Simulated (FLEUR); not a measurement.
# Collinear magnetic orders of MnH2O2 (Pyrochroite) with FLEUR, part 3 of 4

Aim: find out whether MnH2O2 (Pyrochroite) carries moments, and which collinear order costs least.

FLEUR MaX-R8.1; PBE with U = 4 eV on Mn d; all-electron FLAPW, Dirac cores, scalar-relativistic bands.

So far, largest spin moment in the muffin-tin sphere (μB): step 2 (run 1 (ferro +)) 4.74; step 3 (order 2, typed as antiferro q=(0,1/2,1/2) +-) 4.72.

## 4. Order 3, typed as antiferro q=(0,0,1/2) +-

An opposed order shows whether neighbours prefer unlike signs.

This order needs a doubled cell of 10 atoms. The mesh is halved along the doubled vector, so that both cells sample the same points. The k list default-1 (kpts.xml, not shown) is a Γ-centred 8×8×4 mesh.

File inp.xml:

```
<?xml version="1.0" encoding="UTF-8" standalone="no"?>
<fleurInput fleurInputVersion="0.39">
   <comment>
      MnH2O2
   </comment>
   <calculationSetup>
      <cutoffs Kmax="4.4" Gmax="13.2" GmaxXC="13.2" numbands="0"/>
      <scfLoop itmax="120" minDistance="0.0001" maxIterBroyd="15" imix="Anderson" alpha="0.05" precondParam="0.0" spinf="2.0" sdNocoIR="T"/>
      <coreElectrons ctail="T" frcor="F" kcrel="0" coretail_lmax="0"/>
      <xcFunctional name="pbe" relativisticCorrections="F"/>
      <magnetism jspins="2"/>
      <soc l_soc="F" theta="0.0" phi="0.0" spav="F"/>
      <expertModes spex="0" secvar="F"/>
      <geometryOptimization l_f="F" forcealpha="1.0" forcemix="BFGS" epsdisp="0.00001" epsforce="0.00001"/>
      <ldaU l_linMix="F" mixParam="0.05" spinf="1.0"/>
   </calculationSetup>
   <cell>
      <bzIntegration valenceElectrons="58.0" mode="hist" fermiSmearingEnergy="0.00183747">
         <kPointListSelection listName="default-1"/>
         <xi:include xmlns:xi="http://www.w3.org/2001/XInclude" href="kpts.xml"> </xi:include>
      </bzIntegration>
      <xi:include xmlns:xi="http://www.w3.org/2001/XInclude" href="sym.xml"> </xi:include>
      <bulkLattice scale="1.0">
         <bravaisMatrix>
            <row-1>    6.1416099049499993     0.0000000000000000     0.0000000000000000</row-1>
            <row-2>   -3.0708049524749996     5.3187901978219170     0.0000000000000000</row-2>
            <row-3>    0.0000000000000000     0.0000000000000000    16.9319460764160006</row-3>
         </bravaisMatrix>
      </bulkLattice>
   </cell>
   <atomSpecies>
      <species name="Manganese 4.501" element="Mn" atomicNumber="25">
         <mtSphere radius="2.8" gridPoints="925" logIncrement="0.013"/>
         <atomicCutoffs lmax="10" lnonsphr="8"/>
         <electronConfig flipSpins="F">
            <coreConfig>(1s1/2) (2s1/2) (2p1/2) (2p3/2)</coreConfig>
            <valenceConfig>(3s1/2) (3p1/2) (3p3/2) (4s1/2) (3d3/2) (3d5/2)</valenceConfig>
            <stateOccupation state="(3d3/2)" spinUp="1.7505" spinDown="0.2495"/>
            <stateOccupation state="(3d5/2)" spinUp="3.0" spinDown="0.0"/>
         </electronConfig>
         <energyParameters s="4" p="4" d="3" f="4"/>
         <ldaU l="2" U="4.0" J="0.0" l_amf="F"/>
         <lo type="SCLO" l="0" n="3" eDeriv="0"/>
         <lo type="SCLO" l="1" n="3" eDeriv="0"/>
      </species>
      <species name="Manganese -4.501" element="Mn" atomicNumber="25">
         <mtSphere radius="2.8" gridPoints="925" logIncrement="0.013"/>
         <atomicCutoffs lmax="10" lnonsphr="8"/>
         <electronConfig flipSpins="F">
            <coreConfig>(1s1/2) (2s1/2) (2p1/2) (2p3/2)</coreConfig>
            <valenceConfig>(3s1/2) (3p1/2) (3p3/2) (4s1/2) (3d3/2) (3d5/2)</valenceConfig>
            <stateOccupation state="(3d3/2)" spinUp="0.2495" spinDown="1.7505"/>
            <stateOccupation state="(3d5/2)" spinUp="0.0" spinDown="3.0"/>
         </electronConfig>
         <energyParameters s="4" p="4" d="3" f="4"/>
         <ldaU l="2" U="4.0" J="0.0" l_amf="F"/>
         <lo type="SCLO" l="0" n="3" eDeriv="0"/>
         <lo type="SCLO" l="1" n="3" eDeriv="0"/>
      </species>
      <species name="Hydrogen (H)" element="H" atomicNumber="1">
         <mtSphere radius="0.79" gridPoints="263" logIncrement="0.03"/>
         <atomicCutoffs lmax="6" lnonsphr="4"/>
         <electronConfig flipSpins="F">
            <coreConfig></coreConfig>
            <valenceConfig>(1s1/2)</valenceConfig>
            <stateOccupation state="(1s1/2)" spinUp="0.500000" spinDown="0.500000"/>
         </electronConfig>
         <energyParameters s="1" p="2" d="3" f="4"/>
      </species>
      <species name="Oxygen (O)" element="O" atomicNumber="8">
         <mtSphere radius="1.03" gridPoints="341" logIncrement="0.03"/>
         <atomicCutoffs lmax="6" lnonsphr="4"/>
         <electronConfig flipSpins="F">
            <coreConfig>(1s1/2)</coreConfig>
            <valenceConfig>(2s1/2) (2p1/2) (2p3/2)</valenceConfig>
            <stateOccupation state="(2p1/2)" spinUp="0.666667" spinDown="0.666667"/>
            <stateOccupation state="(2p3/2)" spinUp="1.333333" spinDown="1.333333"/>
         </electronConfig>
         <energyParameters s="2" p="2" d="3" f="4"/>
      </species>
   </atomSpecies>
   <atomGroups>
      <atomGroup species="Manganese 4.501">
         <relPos label="                   1">.0000000000 .0000000000 .0000000000</relPos>
         <force calculate="T" relaxXYZ="TTT"/>
      </atomGroup>
      <atomGroup species="Manganese -4.501">
         <relPos label="                   2">.0000000000 .0000000000 1.000/2.000</relPos>
         <force calculate="T" relaxXYZ="TTT"/>
      </atomGroup>
      <atomGroup species="Hydrogen (H)">
         <relPos label="                   3">1.000/3.000 -1.000/3.000 .2230000000</relPos>
         <relPos label="                   6">-1.000/3.000 1.000/3.000 -.2230000000</relPos>
         <force calculate="T" relaxXYZ="TTT"/>
      </atomGroup>
      <atomGroup species="Hydrogen (H)">
         <relPos label="                   4">1.000/3.000 -1.000/3.000 -.2770000000</relPos>
         <relPos label="                   5">-1.000/3.000 1.000/3.000 .2770000000</relPos>
         <force calculate="T" relaxXYZ="TTT"/>
      </atomGroup>
      <atomGroup species="Oxygen (O)">
         <relPos label="                   7">1.000/3.000 -1.000/3.000 .1130000000</relPos>
         <relPos label="                  10">-1.000/3.000 1.000/3.000 -.1130000000</relPos>
         <force calculate="T" relaxXYZ="TTT"/>
      </atomGroup>
      <atomGroup species="Oxygen (O)">
         <relPos label="                   8">1.000/3.000 -1.000/3.000 -.3870000000</relPos>
         <relPos label="                   9">-1.000/3.000 1.000/3.000 .3870000000</relPos>
         <force calculate="T" relaxXYZ="TTT"/>
      </atomGroup>
   </atomGroups>
   <output dos="F" band="F" slice="F">
      <bandDOS minEnergy="-.5*Htr" maxEnergy="0.5*Htr" sigma="0.015" storeEVData="T"/>
      <plotting iplot="0" polar="F">
         <plot TwoD="T" vec1="  1.0  0.0  0.0" vec2="  0.0  1.0  0.0" vec3="  0.0  0.0  1.0" zero="  0.0  0.0  0.0" file="plot"/>
      </plotting>
      <moessbauerParams electricFieldGradient="F" isomerShift="F" coreHyperfine="F" valenceHyperfine="F"/>
   </output>
</fleurInput>
```

File crystal.txt:

```
MnH2O2
&input film=F cartesian=F /
3.25000000000  0.00000000000  0.00000000000
-1.62500000000  2.81458256230  0.00000000000
0.00000000000  0.00000000000  8.96000000000
1.8897261246
1.0 1.0 1.0

10
25 0.00000000000  0.00000000000  0.00000000000 : 4.501
25 0.00000000000  0.00000000000  0.50000000000 : -4.501
1 0.33333333333  0.66666666667  0.22300000000
1 0.33333333333  0.66666666667  0.72300000000
1 0.66666666667  0.33333333333  0.27700000000
1 0.66666666667  0.33333333333  0.77700000000
8 0.33333333333  0.66666666667  0.11300000000
8 0.33333333333  0.66666666667  0.61300000000
8 0.66666666667  0.33333333333  0.38700000000
8 0.66666666667  0.33333333333  0.88700000000

&kpt div1=8 div2=8 div3=4 gamma=T /
```

Command:

```sh
$ OMP_NUM_THREADS=1 inpgen -f crystal.txt > inpgen.log  # inp.xml is then edited as shown
$ OMP_NUM_THREADS=1 mpirun -n 4 fleur_MPI > fleur.log
```

Output:

```text
[banner, memory and clock lines left out]
Welcome to FLEUR        (www.flapw.de)
      MaX-Release 8.1          (www.max-centre.eu)

 ========== k-point set info ==========
 Selected k-point list: default-1
 k-point list type: mesh
 0 x 0 x 0
 Number of k points: 36

 [... set-up left out ...]
 no density matrix found ... skipping LDA+U
Nuclear radius smaller than smallest radial mesh point for atom type 3 -- skipping its core isomer shift
Nuclear radius smaller than smallest radial mesh point for atom type 4 -- skipping its core isomer shift
 Reset of history
[...]
[... left out ...]
            <freeEnergy value="-2620.1619791323"/>
            <extrapolationTo0K value="-2620.1619791323"/>
         </totalEnergy>
         [... left out ...]
         <ldaUDensityMatrixConvergence>
            <distance spin="1" distance="0.000002"/>
            <distance spin="2" distance="0.000002"/>
         </ldaUDensityMatrixConvergence>
         <densityConvergence units="me/bohr^3">
            <chargeDensity spin="1" distance="0.0000568091"/>
            <chargeDensity spin="2" distance="0.0000568093"/>
            <overallChargeDensity distance="0.0000729661"/>
            <spinDensity distance="0.0000870925"/>
         </densityConvergence>
      </iteration>
```

Wall time 92 s (4 MPI ranks of Intel Xeon Platinum 8488C (Sapphire Rapids), shared host); peak memory 0.51 GiB.

Spin moment in the muffin-tin sphere by atom:

```tsv
atom	spin moment in the muffin-tin sphere (μB)
Mn1	4.74
Mn2	-4.74
H3	0.00
H4	0.00
H5	0.00
H6	0.00
O7	0.04
O8	-0.04
O9	-0.04
O10	0.04
```

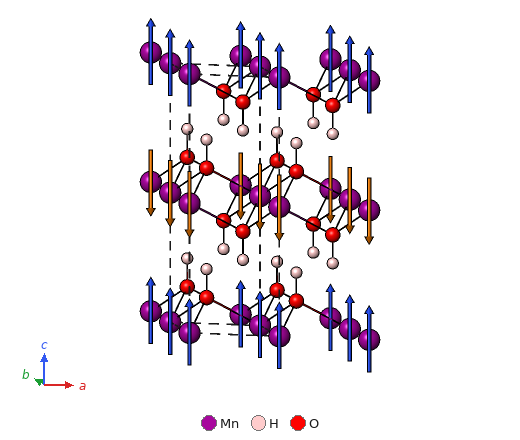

Spin moment in the muffin-tin sphere as arrows, the longest 4.74 μB. Up and down stand for the sign. Arrows give size and sign along the axis of quantisation, drawn up and down the page. The two directions have two colours. Bonds to atoms that aren't drawn are left out. 2×2×1 cells are drawn. Some periodic images of atoms are drawn too.

This step gave:

```yaml
free_energy: -71298.2396 eV
program_s_band_gap_on_this_mesh_in_a_metal_only_a_level_spacing: 1.750 eV
magnetization: 0 μB
final_state: antiferromagnetic
```

It lies 2.44 meV a seeded atom under the first start, and its largest moment is 4.74 μB against 4.74 μB.

## 5. Run 4 (antiferro q=(0,1/2,0) +-)

An opposed order shows whether neighbours prefer unlike signs.

This order needs a doubled cell of 10 atoms. The mesh is halved along the doubled vector, so that both cells sample the same points. The k list default-1 (kpts.xml, not shown) is a Γ-centred 8×4×8 mesh.

Edit inp.xml of step 4 so:

```diff
@@ -25,4 +25,4 @@
             <row-1>    6.1416099049499993     0.0000000000000000     0.0000000000000000</row-1>
-            <row-2>   -3.0708049524749996     5.3187901978219170     0.0000000000000000</row-2>
-            <row-3>    0.0000000000000000     0.0000000000000000    16.9319460764160006</row-3>
+            <row-2>   -6.1416099049499993    10.6375803956438340     0.0000000000000000</row-2>
+            <row-3>    0.0000000000000000     0.0000000000000000     8.4659730382080003</row-3>
          </bravaisMatrix>
@@ -87,3 +87,3 @@
       <atomGroup species="Manganese -4.501">
-         <relPos label="                   2">.0000000000 .0000000000 1.000/2.000</relPos>
+         <relPos label="                   2">.0000000000 1.000/2.000 .0000000000</relPos>
          <force calculate="T" relaxXYZ="TTT"/>
@@ -91,4 +91,4 @@
       <atomGroup species="Hydrogen (H)">
-         <relPos label="                   3">1.000/3.000 -1.000/3.000 .2230000000</relPos>
-         <relPos label="                   6">-1.000/3.000 1.000/3.000 -.2230000000</relPos>
+         <relPos label="                   3">1.000/3.000 1.000/3.000 .4460000000</relPos>
+         <relPos label="                   6">-1.000/3.000 -1.000/3.000 -.4460000000</relPos>
          <force calculate="T" relaxXYZ="TTT"/>
@@ -96,4 +96,4 @@
       <atomGroup species="Hydrogen (H)">
-         <relPos label="                   4">1.000/3.000 -1.000/3.000 -.2770000000</relPos>
-         <relPos label="                   5">-1.000/3.000 1.000/3.000 .2770000000</relPos>
+         <relPos label="                   4">1.000/3.000 -1.000/6.000 .4460000000</relPos>
+         <relPos label="                   5">-1.000/3.000 1.000/6.000 -.4460000000</relPos>
          <force calculate="T" relaxXYZ="TTT"/>
@@ -101,4 +101,4 @@
       <atomGroup species="Oxygen (O)">
-         <relPos label="                   7">1.000/3.000 -1.000/3.000 .1130000000</relPos>
-         <relPos label="                  10">-1.000/3.000 1.000/3.000 -.1130000000</relPos>
+         <relPos label="                   7">1.000/3.000 1.000/3.000 .2260000000</relPos>
+         <relPos label="                  10">-1.000/3.000 -1.000/3.000 -.2260000000</relPos>
          <force calculate="T" relaxXYZ="TTT"/>
@@ -106,4 +106,4 @@
       <atomGroup species="Oxygen (O)">
-         <relPos label="                   8">1.000/3.000 -1.000/3.000 -.3870000000</relPos>
-         <relPos label="                   9">-1.000/3.000 1.000/3.000 .3870000000</relPos>
+         <relPos label="                   8">1.000/3.000 -1.000/6.000 .2260000000</relPos>
+         <relPos label="                   9">-1.000/3.000 1.000/6.000 -.2260000000</relPos>
          <force calculate="T" relaxXYZ="TTT"/>
```

File crystal.txt:

```
MnH2O2
&input film=F cartesian=F /
3.25000000000  0.00000000000  0.00000000000
-3.25000000000  5.62916512460  0.00000000000
0.00000000000  0.00000000000  4.48000000000
1.8897261246
1.0 1.0 1.0

10
25 0.00000000000  0.00000000000  0.00000000000 : 4.501
25 0.00000000000  0.50000000000  0.00000000000 : -4.501
1 0.33333333340  0.33333333340  0.44600000000
1 0.33333333335  0.83333333335  0.44600000000
1 0.66666666665  0.16666666665  0.55400000000
1 0.66666666660  0.66666666660  0.55400000000
8 0.33333333340  0.33333333340  0.22600000000
8 0.33333333335  0.83333333335  0.22600000000
8 0.66666666665  0.16666666665  0.77400000000
8 0.66666666660  0.66666666660  0.77400000000

&kpt div1=8 div2=4 div3=8 gamma=T /
```

Output:

```text
[banner, memory and clock lines left out]
Welcome to FLEUR        (www.flapw.de)
      MaX-Release 8.1          (www.max-centre.eu)

 ========== k-point set info ==========
 Selected k-point list: default-1
 k-point list type: mesh
 8 x 4 x 8
 Number of k points: 132

 [... set-up left out ...]
 no density matrix found ... skipping LDA+U
Nuclear radius smaller than smallest radial mesh point for atom type 3 -- skipping its core isomer shift
Nuclear radius smaller than smallest radial mesh point for atom type 4 -- skipping its core isomer shift
 Reset of history
[...]
[... left out ...]
            <freeEnergy value="-2620.1626515873"/>
            <extrapolationTo0K value="-2620.1626515873"/>
         </totalEnergy>
         [... left out ...]
         <ldaUDensityMatrixConvergence>
            <distance spin="1" distance="0.000002"/>
            <distance spin="2" distance="0.000002"/>
         </ldaUDensityMatrixConvergence>
         <densityConvergence units="me/bohr^3">
            <chargeDensity spin="1" distance="0.0000491877"/>
            <chargeDensity spin="2" distance="0.0000491877"/>
            <overallChargeDensity distance="0.0000720749"/>
            <spinDensity distance="0.0000669546"/>
         </densityConvergence>
      </iteration>
```

The job ended after 5.4 min (4 MPI ranks; peak memory 0.86 GiB).

Read from the output:

```
free energy                                                       : -71298.2579 eV
program's band gap on this mesh (in a metal only a level spacing) : 1.807 eV
magnetization                                                     : 0 μB
final state                                                       : antiferromagnetic
largest moment                                                    : 4.715 μB
```

It lies 11.6 meV a seeded atom under the first start, and its largest moment is 4.71 μB against 4.74 μB.

(Continued in part 4 of 4.)

[Logs and program files are shortened in this print: banners, set-up blocks, solver, clock and traceback lines can be left out without a mark of their own.]

[Logs are printed without paths, hosts, clocks, repeated set-up lines and the standing remarks that a program may print on its own settings, such as how far it seeks lower states.]

[Hosts, paths, dates, database ids (printed as entryN), source tags and the programs' standing remarks are cut or masked in the printed files.]

[Where a cell is said to come from a database of computed structures, the database is the Materials Project.]
